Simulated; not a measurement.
**MgO (Periclase, Fm-3m): modes against biaxial strain in the (111) plane**

Wanted: the shifts of the zone-centre modes of MgO (Periclase, Fm-3m) with strain.

Method: DFT LDA, scalar-relativistic, plane waves, PAW; PAW set soft_1.

The database entry behind the starting cell differs from later determinations by our own check (about 0.1 % long), so it need not match the best structure at ambient conditions.

### Step 1. The structure

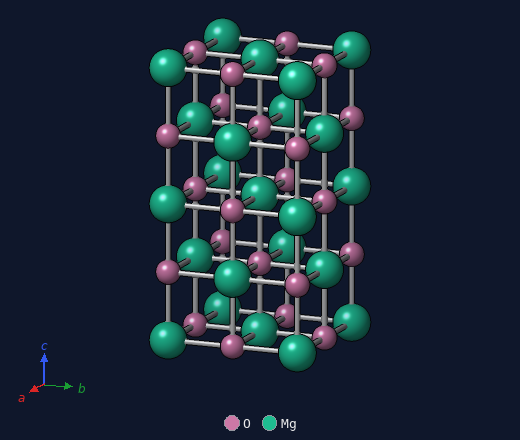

Start, viewed slightly off an axis; oxygen pink, magnesium teal. 1×1×2 cells are drawn. This picture shows the conventional cell, with its axes. Some periodic images of atoms are drawn too.

### Step 2. Bringing the structure to rest

Harmonic phonons are second derivatives at a point where the forces vanish, and they are wanted at zero stress, so atoms and cell are relaxed first.

The input, input.yaml:

```yaml
crystal:
  lattice:
    - [0.0, 2.1085, 2.1085]
    - [2.1085, 0.0, 2.1085]
    - [2.1085, 2.1085, 0.0]
  atoms:
    - { symbol: O, position: [0.5, 0.5, 0.5] }
    - { symbol: Mg, position: [0.0, 0.0, 0.0] }
kpoints:
  mp_grid: { grid: [10, 10, 10] }
hamiltonian:
  xc: lda
  pseudopotentials: { kind: paw, paw: { folder: soft_1 }, xc_functional: pbe }
scf:
  occupations: { method: gaussian, width: 0.02 }
output:
  forces: true
  stress: true
  eigenvalues: true
  write_density: true
  write_potential: true
  elf: true
  volumetric_format: npy
relax:
  adjacent_minimum: "off"
  f_tol: 0.005
  max_steps: 80
  cell: { stress_tol: 0.05 }
```

Launch:

```sh
$ dft run input.yaml --threads 4 --pin off --max-ram 10240MiB --backend cpu --events-out ev --progress --plain --runs-dir out
```

Numbers of over 12 decimals in the logs are rounded to 6 here.

Output:

```text
Engine: dft, aarch64-unknown-linux-gnu
Pseudopotentials: kind: paw
Pseudopotential: O, paw, valence charge 6, recommended cutoff 420 eV (normal), soft_1/O.paw
Pseudopotential: Mg, paw, valence charge 10, recommended cutoff 420 eV (normal), soft_1/Mg.paw
Functional definition: SPW92
  exchange = slater_x
  correlation = pw_c
Crystal: 2 atoms, lattice volume = 18.748 Å³
Basis set: ecut = 420 eV, 339 PW (Γ)
Bands: 12, of which v1, the nominal top of the filled ones, is band 8 counted from 1 (7 counted from 0)
Symmetry: 48 space group operations
Space group: Fm-3m (ITA 225), of the structure as read, at distance tolerance 2.7e-5 Å
k-points: 47 of 1000
Non-local potential: O, projectors of the file, l = 0: 2, l = 1: 2, l = 2: 1
Non-local potential: Mg, projectors of the file, l = 0: 3, l = 1: 2, l = 2: 1
PAW form: soft (Blöchl's): semilocal exchange-correlation on the pseudo side does not see the compensation charge
PAW frozen core: O, regenerated for the run's functional, and the local potential with it (the file was generated under x = pbe(κ = 0.804, μ = 0.219515), c = pbe(β = 0.066725))
PAW frozen core: Mg, regenerated for the run's functional, and the local potential with it (the file was generated under x = pbe(κ = 0.804, μ = 0.219515), c = pbe(β = 0.066725))
PAW one-centre angular grid: O, 110 points (default); XC on 64 Gauss nodes
PAW one-centre angular grid: Mg, 110 points (default); XC on 64 Gauss nodes
Initial density: superposition of atomic densities (chi_scale 0.1, normalization cell, long waves kept (reshape's long-wave potential 0.00 eV rms))
Initial wavefunctions: pseudopotential atomic-orbital guess
Functional: x = slater, c = lda
SCF iter   1: F=—  HF=-2460.095724 eV  |F-HF|=—  |Δ(HF+E_count)|=         —  Δρ=6.83e-2  dr2=4.50e-1  ethr=3.10e-3  ⟨swp⟩=6.0  Hψ=3452  notcnv=0
preconditioner: auto → none  [insulator: Δε(μ)=4.373 eV  Ē_g=18.047 eV  σ=0.020 eV  W_gap=1.00  n_scr=8 (ndim 8)  ℏωp=24.3 eV  f_vac=0.000  D(μ)=0.00/eV (n_scr^D=0)  ε∞_Penn≈2.8]
SCF iter   2: F=—  HF=-2460.027240 eV  |F-HF|=—  |Δ(HF+E_count)|=   6.85e-2  Δρ=2.59e-2  dr2=7.32e-2  ethr=2.81e-3  ⟨swp⟩=2.1  Hψ=1149  notcnv=0
SCF iter   3: F=—  HF=-2460.045714 eV  |F-HF|=—  |Δ(HF+E_count)|=   1.85e-2  Δρ=4.15e-3  dr2=2.09e-3  ethr=4.58e-4  ⟨swp⟩=2.6  Hψ=1007  notcnv=0
SCF iter   4: F=—  HF=-2460.047074 eV  |F-HF|=—  |Δ(HF+E_count)|=   1.36e-3  Δρ=2.75e-4  dr2=9.85e-6  ethr=1.31e-5  ⟨swp⟩=2.0  Hψ=1128  notcnv=0
SCF iter   5: F=—  HF=-2460.047073 eV  |F-HF|=—  |Δ(HF+E_count)|=   7.10e-7  Δρ=1.18e-4  dr2=1.15e-6  ethr=6.16e-8  ⟨swp⟩=2.0  Hψ=938  notcnv=0
SCF iter   6: F=-2460.047072 eV  HF=-2460.047072 eV  |F-HF|=1.91e-8  |Δ(HF+E_count)|=   7.16e-7  Δρ=1.20e-5  dr2=8.12e-9  ethr=6.25e-10  ⟨swp⟩=5.9  Hψ=3329  notcnv=0
SCF 1 converged in 6 iterations: F = -2460.047072 eV  dr2 = 8.12e-9
  greatest PAW one-centre occupation: 1.000 electrons in one spin orbital (limit 2), on the Mg atom at site 1 (counted from 0), in its partial waves of l = 1
relax step   1: F+E_penalty+E_count = -2460.04707235 eV  Δ(F+E_penalty+E_count) = +0.000e0 eV  max|allowed force component| = 1.133e-29 eV/Å  Δτ_max = 0.0000 Å  P = -6.397 GPa  Ω = 18.748 Å³  (6 SCF iters, dr2 threshold 1.00e-7 eV, accepted)
Crystal: 2 atoms, lattice volume = 18.430 Å³
Initial density: handed on by an earlier stage of this run
Initial wavefunctions: those handed on with the density
iter 1 solved again at ethr=3.14e-6 eV; its pass at ethr=3.10e-3 eV (dr2=5.02e-4 eV) is discarded
SCF iter   1: F=—  HF=-2460.058360 eV  |F-HF|=—  |Δ(HF+E_count)|=         —  Δρ=1.94e-3  dr2=4.92e-4  ethr=3.14e-6  ⟨swp⟩=2.1  Hψ=4044  notcnv=0
preconditioner: auto → none  [insulator: Δε(μ)=4.807 eV  Ē_g=18.397 eV  σ=0.020 eV  W_gap=1.00  n_scr=8 (ndim 8)  ℏωp=24.5 eV  f_vac=0.000  D(μ)=0.00/eV (n_scr^D=0)  ε∞_Penn≈2.8]
SCF iter   2: F=—  HF=-2460.058227 eV  |F-HF|=—  |Δ(HF+E_count)|=   1.33e-4  Δρ=6.11e-4  dr2=4.95e-5  ethr=3.07e-6  ⟨swp⟩=2.4  Hψ=734  notcnv=0
SCF iter   3: F=—  HF=-2460.058216 eV  |F-HF|=—  |Δ(HF+E_count)|=   1.16e-5  Δρ=1.02e-4  dr2=9.95e-7  ethr=3.09e-7  ⟨swp⟩=2.1  Hψ=685  notcnv=0
iter 4 did not close the SCF: its close was put off for the readings that it lacked (scf_convergence_deferred on its scf_iter line)
SCF iter   4: F=-2460.058215 eV  HF=-2460.058215 eV  |F-HF|=1.96e-8  |Δ(HF+E_count)|=   4.45e-8  Δρ=1.24e-5  dr2=1.76e-8  ethr=6.22e-9  ⟨swp⟩=2.1  Hψ=927  notcnv=0
iter 5 did not close the SCF: its close was put off for the readings that it lacked (scf_convergence_deferred on its scf_iter line)
SCF iter   5: F=-2460.058215 eV  HF=-2460.058215 eV  |F-HF|=2.23e-10  |Δ(HF+E_count)|=   9.03e-9  Δρ=1.94e-6  dr2=5.08e-10  ethr=1.10e-10  ⟨swp⟩=2.3  Hψ=935  notcnv=0
SCF iter   6: F=-2460.058215 eV  HF=-2460.058215 eV  |F-HF|=2.46e-11  |Δ(HF+E_count)|=  5.68e-11  Δρ=4.70e-7  dr2=1.28e-11  ethr=3.17e-12  ⟨swp⟩=4.3  Hψ=2786  notcnv=0
SCF 2 converged in 6 iterations: F = -2460.058215 eV  dr2 = 1.28e-11
relax step   2: F+E_penalty+E_count = -2460.05821546 eV  Δ(F+E_penalty+E_count) = -1.114e-2 eV  max|allowed force component| = 7.059e-30 eV/Å  Δτ_max = 0.0000 Å  P = -3.723 GPa  Ω = 18.430 Å³  energy of the carried Pulay correction = +1.066e-3 eV  (6 SCF iters, dr2 threshold 2.00e-7 eV, accepted)
Crystal: 2 atoms, lattice volume = 18.005 Å³
iter 1 solved again at ethr=5.83e-6 eV; its pass at ethr=3.10e-3 eV (dr2=9.32e-4 eV) is discarded
SCF iter   1: F=—  HF=-2460.064715 eV  |F-HF|=—  |Δ(HF+E_count)|=         —  Δρ=2.76e-3  dr2=9.83e-4  ethr=5.83e-6  ⟨swp⟩=1.0  Hψ=4141  notcnv=0
preconditioner: auto → none  [insulator: Δε(μ)=5.047 eV  Ē_g=18.672 eV  σ=0.020 eV  W_gap=1.00  n_scr=8 (ndim 8)  ℏωp=24.8 eV  f_vac=0.000  D(μ)=0.00/eV (n_scr^D=0)  ε∞_Penn≈2.8]
SCF iter   2: F=—  HF=-2460.064438 eV  |F-HF|=—  |Δ(HF+E_count)|=   2.77e-4  Δρ=8.50e-4  dr2=9.59e-5  ethr=5.83e-6  ⟨swp⟩=2.4  Hψ=819  notcnv=0
SCF iter   3: F=—  HF=-2460.064415 eV  |F-HF|=—  |Δ(HF+E_count)|=   2.32e-5  Δρ=1.49e-4  dr2=1.96e-6  ethr=6.00e-7  ⟨swp⟩=2.1  Hψ=699  notcnv=0
iter 4 did not close the SCF: its close was put off for the readings that it lacked (scf_convergence_deferred on its scf_iter line)
SCF iter   4: F=-2460.064415 eV  HF=-2460.064415 eV  |F-HF|=1.25e-8  |Δ(HF+E_count)|=   1.47e-7  Δρ=9.54e-6  dr2=1.23e-8  ethr=1.22e-8  ⟨swp⟩=1.4  Hψ=637  notcnv=0
iter 5 did not close the SCF: its close was put off for the readings that it lacked (scf_convergence_deferred on its scf_iter line)
SCF iter   5: F=-2460.064415 eV  HF=-2460.064415 eV  |F-HF|=6.41e-11  |Δ(HF+E_count)|=   2.66e-9  Δρ=2.50e-6  dr2=4.46e-10  ethr=7.69e-11  ⟨swp⟩=2.0  Hψ=931  notcnv=0
SCF iter   6: F=-2460.064415 eV  HF=-2460.064415 eV  |F-HF|=4.55e-13  |Δ(HF+E_count)|=  9.41e-11  Δρ=3.27e-7  dr2=7.50e-12  ethr=2.79e-12  ⟨swp⟩=4.9  Hψ=2574  notcnv=0
SCF 3 converged in 6 iterations: F = -2460.064415 eV  dr2 = 7.50e-12
relax step   3: F+E_penalty+E_count = -2460.06441515 eV  Δ(F+E_penalty+E_count) = -6.200e-3 eV  max|allowed force component| = 3.438e-29 eV/Å  Δτ_max = 0.0000 Å  P = +0.220 GPa  Ω = 18.005 Å³  energy of the carried Pulay correction = +2.521e-3 eV  (6 SCF iters, dr2 threshold 2.00e-7 eV, accepted)
[...]
relax step   4: F+E_penalty+E_count = -2460.06435029 eV  Δ(F+E_penalty+E_count) = +6.486e-5 eV  max|allowed force component| = 5.091e-30 eV/Å  Δτ_max = 0.0000 Å  P = -0.007 GPa  Ω = 18.028 Å³  energy of the carried Pulay correction = +2.440e-3 eV  (6 SCF iters, dr2 threshold 1.21e-7 eV, accepted)
[...]
relax step   5: F+E_penalty+E_count = -2460.06240339 eV  Δ(F+E_penalty+E_count) = +1.947e-3 eV  max|allowed force component| = 5.033e-30 eV/Å  Δτ_max = 0.0000 Å  P = -0.213 GPa  Ω = 18.028 Å³  stress off target by 2.13e-1 GPa  SCF on the basis re-selected at this cell (its energy is not comparable with the rows above)  (6 SCF iters)
[...]
relax step   6: F+E_penalty+E_count = -2460.06249132 eV  Δ(F+E_penalty+E_count) = -8.792e-5 eV  max|allowed force component| = 2.238e-29 eV/Å  Δτ_max = 0.0000 Å  P = -0.001 GPa  Ω = 18.006 Å³  energy of the carried Pulay correction = +7.328e-5 eV  (6 SCF iters, dr2 threshold 1.14e-7 eV, accepted)
iter 1 solved again at ethr=1.17e-7 eV; its pass at ethr=3.10e-3 eV (dr2=1.87e-5 eV) is discarded
SCF iter   1: F=—  HF=-2460.062277 eV  |F-HF|=—  |Δ(HF+E_count)|=         —  Δρ=3.00e-5  dr2=2.32e-8  ethr=1.17e-7  ⟨swp⟩=3.2  Hψ=5129  notcnv=0
preconditioner: auto → none  [insulator: Δε(μ)=5.029 eV  Ē_g=18.656 eV  σ=0.020 eV  W_gap=1.00  n_scr=8 (ndim 8)  ℏωp=24.8 eV  f_vac=0.000  D(μ)=0.00/eV (n_scr^D=0)  ε∞_Penn≈2.8]
SCF iter   2: F=—  HF=-2460.062277 eV  |F-HF|=—  |Δ(HF+E_count)|=   5.63e-7  Δρ=1.34e-5  dr2=3.89e-9  ethr=1.45e-10  ⟨swp⟩=2.1  Hψ=848  notcnv=0
SCF iter   3: F=—  HF=-2460.062277 eV  |F-HF|=—  |Δ(HF+E_count)|=   1.21e-9  Δρ=2.12e-6  dr2=9.38e-11  ethr=2.43e-11  ⟨swp⟩=1.1  Hψ=577  notcnv=0
iter 4 did not close the SCF: its close was put off for the readings that it lacked (scf_convergence_deferred on its scf_iter line)
SCF iter   4: F=-2460.062277 eV  HF=-2460.062277 eV  |F-HF|=0.00e0  |Δ(HF+E_count)|=  4.41e-11  Δρ=1.01e-7  dr2=7.25e-13  ethr=1.00e-12  ⟨swp⟩=1.7  Hψ=660  notcnv=0
iter 5 did not close the SCF: its close was put off for the readings that it lacked (scf_convergence_deferred on its scf_iter line)
SCF iter   5: F=-2460.062277 eV  HF=-2460.062277 eV  |F-HF|=0.00e0  |Δ(HF+E_count)|=  1.36e-12  Δρ=1.29e-8  dr2=1.41e-14  ethr=1.00e-12  ⟨swp⟩=1.0  Hψ=564  notcnv=0
iter 6 did not close the SCF: its close was put off for the readings that it lacked (scf_convergence_deferred on its scf_iter line)
SCF iter   6: F=-2460.062277 eV  HF=-2460.062277 eV  |F-HF|=4.55e-13  |Δ(HF+E_count)|=  4.55e-13  Δρ=1.30e-9  dr2=1.40e-16  ethr=1.00e-12  ⟨swp⟩=1.0  Hψ=564  notcnv=0
iter 7 did not close the SCF: its close was put off for the readings that it lacked (scf_convergence_deferred on its scf_iter line)
SCF iter   7: F=-2460.062277 eV  HF=-2460.062277 eV  |F-HF|=0.00e0  |Δ(HF+E_count)|=    0.00e0  Δρ=7.51e-10  dr2=4.35e-17  ethr=1.00e-12  ⟨swp⟩=1.0  Hψ=564  notcnv=0
SCF iter   8: F=-2460.062277 eV  HF=-2460.062277 eV  |F-HF|=4.55e-13  |Δ(HF+E_count)|=  4.55e-13  Δρ=4.32e-11  dr2=1.53e-19  ethr=1.00e-12  ⟨swp⟩=2.2  Hψ=1598  notcnv=0
SCF 7 converged in 8 iterations: F = -2460.062277 eV  dr2 = 1.53e-19
relax step   7: F+E_penalty+E_count = -2460.06227658 eV  Δ(F+E_penalty+E_count) = +2.147e-4 eV  max|allowed force component| = 5.358e-30 eV/Å  Δτ_max = 0.0000 Å  P = -0.007 GPa  Ω = 18.006 Å³  stress off target by 7.20e-3 GPa  SCF on the basis re-selected at this cell (its energy is not comparable with the rows above)  (8 SCF iters)
basis re-selected at this cell: Δ(F+E_penalty+E_count) = +2.147e-4 eV, ΔP = -0.006 GPa vs the last step (what re-selecting the basis moved, of the pressure what is left beyond the Pulay correction that the steps carried, after the strain that the cell walked since its last selection, with what the two solves' SCF thresholds leave and, on support functions, any second-order correction that the steps lacked; it is no m [...]
SCF converged after 8 iterations
Free energy (F): -2460.062277 eV
Harris-Foulkes:  -2460.062277 eV  (|F-HF|=4.55e-13)
Internal energy: -2460.062277 eV  (E = F + TS)
E sigma→0 (E₀):  -2460.062277 eV
Fermi energy:    10.659776 eV
--- Per-component energies (eV) ---
  E_band       = -289.090937
  E_kinetic    = 243.463096
  E_local      = -1668.322486  (includes V_loc(G=0)·N_el)
  E_nonlocal   = 249.449615
  E_hartree    = 551.046925
  E_xc         = -99.496515
  E_vxc        = -128.369697  (∫ρ·V_xc dr)
  E_paw        = -431.150851  (= ΣΔE_a)
  E_vpaw       = -87.406146  (= ΣTr[D̂ρ^β])
  E_aug_tail   = 0.000831  (compensation charges beyond the density's cutoff)
  E_ewald      = -1305.300292
  E_core_change = 0.247401  (= ΣΔE_core)
  E_smearing   = -0.000000  (= −TS)
  E_closure    = -0.000000  (closes the sum)
  Σ components = -2460.062277   (vs F -2460.062277, Δ=0.00e0)
--- Forces (eV/Å), atoms counted from 1 ---
  atom   1  O     -0.00000000    -0.00000000    -0.00000000
  atom   2  Mg     0.00000000     0.00000000     0.00000000
  max |Σ_I F_I| component: 1.03e-29 eV/Å
--- Stress (GPa, compression-positive) ---
       -0.007198      -0.000000      -0.000000
       -0.000000      -0.007198      -0.000000
       -0.000000      -0.000000      -0.007198
  P = ⅓ Tr σ = -0.0072 GPa (-0.072 kbar)
--- Band table (eV; the first three rows and the last of 47) ---
  k-point 0: bands = [... 4 lower, -9.0479, 8.1453, 8.1453, 8.1453, 13.1742, 23.8869, 23.8869, 23.8869]
  k-point 1: bands = [... 4 lower, -8.9265, 7.4816, 8.0728, 8.0728, 13.7921, 22.6480, 24.1372, 24.1372]
  k-point 2: bands = [... 4 lower, -8.5919, 6.1105, 7.8887, 7.8887, 14.9617, 21.1649, 24.6572, 24.6572]
  k-point 46: bands = [... 4 lower, -7.2504, 4.6484, 5.4873, 6.3182, 19.1502, 20.1435, 20.4370, 24.3011]
--- Relaxed structure (5 steps of the walk, 5 accepted, 2 SCFs on fresh bases) ---
  F+E_penalty+E_count = -2460.06227658 eV   max|allowed force component| = 5.358e-30 eV/Å   (the final SCF, on the basis selected at the relaxed cell)
  cell:  # Å, volume = 18.0062 Å³
    - [0, 2.080323, 2.080323]
    - [2.080323, 0, 2.080323]
    - [2.080323, 2.080323, 0]
  atoms:
    - { symbol: O, position: [0.5, 0.500000, 0.5] }
    - { symbol: Mg, position: [0, 0, 0] }
```

Wall time 1.8 s (4 threads of Arm Neoverse V2, shared host); peak memory 0.23 GiB; 5.4 s of CPU time.

Relaxation path:

```tsv
step	energy less that of the first step (eV)	largest force component (eV/Å)	pressure (GPa)	volume (Å³)
1	0.0000	0.0000	-6.40	18.75
2	-0.0111	0.0000	-3.72	18.43
3	-0.0173	0.0000	0.22	18.00
4	-0.0173	0.0000	-0.01	18.03
5*	-0.0153	0.0000	-0.21	18.03
6	-0.0154	0.0000	0.00	18.01
7*	-0.0152	0.0000	-0.01	18.01
```

Relaxation steps marked * repeat the geometry before them on a plane-wave basis chosen anew for their cell, so energy and pressure can jump there.

Forces are held to the 48 operations that the run works with; a distortion that breaks them can't arise in this run.

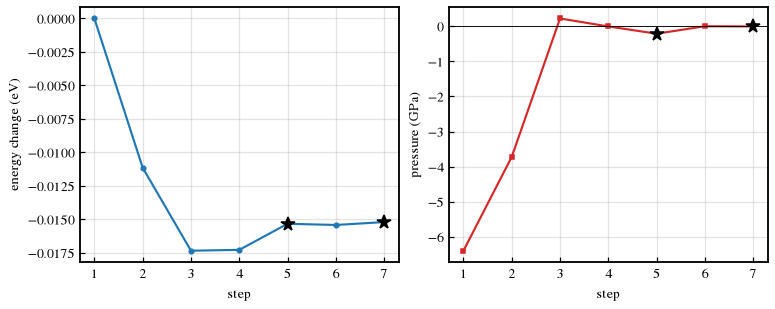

Energy and pressure along the relaxation. Stars mark steps on a basis chosen anew.

```tsv
conventional cell, symmetrised	before	after	change
a (Å)	4.217	4.161	-1.3 %
b (Å)	4.217	4.161	-1.3 %
c (Å)	4.217	4.161	-1.3 %
volume (Å³/atom)	9.37	9.00	-4.0 %
```

The relaxed structure:

```
O Mg
1.0
     0.00000    2.08032    2.08032
     2.08032    0.00000    2.08032
     2.08032    2.08032    0.00000
O Mg
1 1
Direct
  0.50000 0.50000 0.50000
  0.00000 0.00000 0.00000
```

This step gave:

```
pressure          : -0.007198 GPa
gap on the k-mesh : 5.029 eV
volume per atom   : 9.003 Å³
```

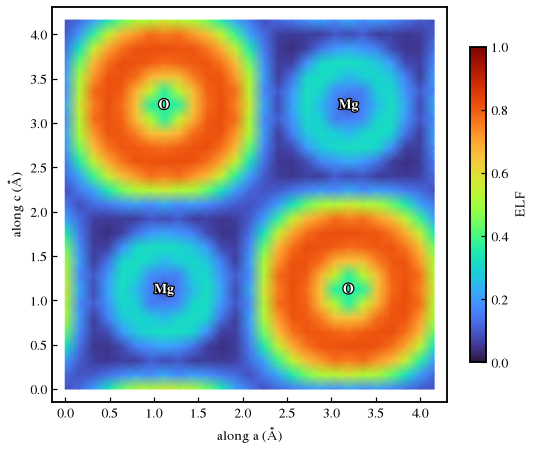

ELF in the ac plane of the conventional cell at fractional y = 0.000, with atoms of O and Mg within 0.2 Å of it. It is the smooth field of the valence electrons, not physical close to the nuclei. The map starts off the cell's origin, so that atoms lie inside it.

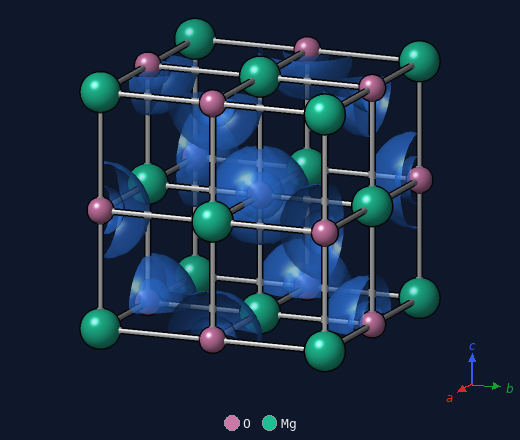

Surface of ELF = 0.74.

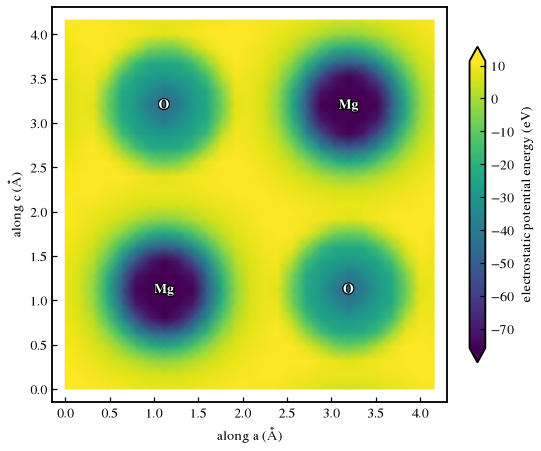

Electrostatic potential energy in the ac plane of the conventional cell at fractional y = 0.000, with atoms of O and Mg within 0.2 Å of it. With pseudopotentials it is smooth inside the atoms' cores, unlike the true potential. The map starts off the cell's origin, so that atoms lie inside it.

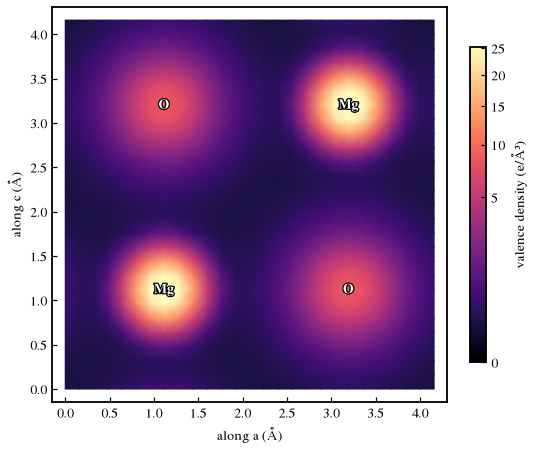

Valence density in the ac plane of the conventional cell at fractional y = 0.000, with atoms of O and Mg within 0.2 Å of it. It is the smooth field of the valence electrons, not physical close to the nuclei. The map starts off the cell's origin, so that atoms lie inside it. The colour scale is stretched toward low values.

In this step the volume went from 9.37 to 9.00 Å³/atom.

### Step 3. Tight relaxation

Phonons need small forces and stress, so the relaxation is finished with tight tolerances on 12×12×12 k points.

The input, input.yaml:

```yaml
crystal:
  lattice:
    - [0.0, 2.0803230023, 2.0803230023]
    - [2.0803230023, 0.0, 2.0803230023]
    - [2.0803230023, 2.0803230023, 0.0]
  atoms:
    - { symbol: O, position: [0.5, 0.5, 0.5] }
    - { symbol: Mg, position: [0.0, 0.0, 0.0] }
kpoints:
  mp_grid: { grid: [12, 12, 12] }
hamiltonian:
  xc: lda
  pseudopotentials: { kind: paw, paw: { folder: soft_1 }, xc_functional: pbe }
scf:
  occupations: { method: fixed }
output:
  forces: true
  stress: true
  eigenvalues: true
relax:
  adjacent_minimum: "off"
  f_tol: 0.001
  max_steps: 60
  cell: { stress_tol: 0.01 }
```

Output:

```text
[...]
Crystal: 2 atoms, lattice volume = 18.006 Å³
Basis set: ecut = 420 eV, 339 PW (Γ)
Bands: 12, of which v1, the nominal top of the filled ones, is band 8 counted from 1 (7 counted from 0)
Symmetry: 48 space group operations
[...]
k-points: 72 of 1728
[...]
k-point 71: bands = [... 4 lower, -7.2430, 5.0450, 5.0450, 6.2762, 19.8489, 19.8489, 20.4674, 23.8944]
--- Relaxed structure (1 steps of the walk, 1 accepted, 1 SCFs on fresh bases) ---
[...]
cell:  # Å, volume = 18.0062 Å³
    - [0.0, 2.0803230023, 2.0803230023]
    - [2.0803230023, 0.0, 2.0803230023]
    - [2.0803230023, 2.0803230023, 0.0]
  atoms:
    - { symbol: O, position: [0.5, 0.5, 0.5] }
    - { symbol: Mg, position: [0.0, 0.0, 0.0] }
[key lines of the parts left out:]
SCF converged after 5 iterations
Free energy (F): -2460.062319 eV
Fermi energy:    8.145263 eV
P = ⅓ Tr σ = -0.0095 GPa (-0.095 kbar)
```

The job ended after 0.64 s (4 threads; peak memory 0.23 GiB; 2 s of CPU time).

Little changed from the start: no atom moved by 0.005 Å and no cell edge by 0.1 %.

This step gave:

- pressure: -0.009545 GPa

The forces vanish by symmetry and the pressure is -0.010 GPa, within the tolerances set. The cell now holds 9.00 Å³/atom.

(Continued in part 2 of 3.)

[Logs are printed without paths, hosts, clocks, repeated set-up lines and the standing remarks that a program may print on its own settings, such as how far it seeks lower states.]

[Hosts, paths, dates, database ids (printed as entryN), source tags and the programs' standing remarks are cut or masked in the printed files.]
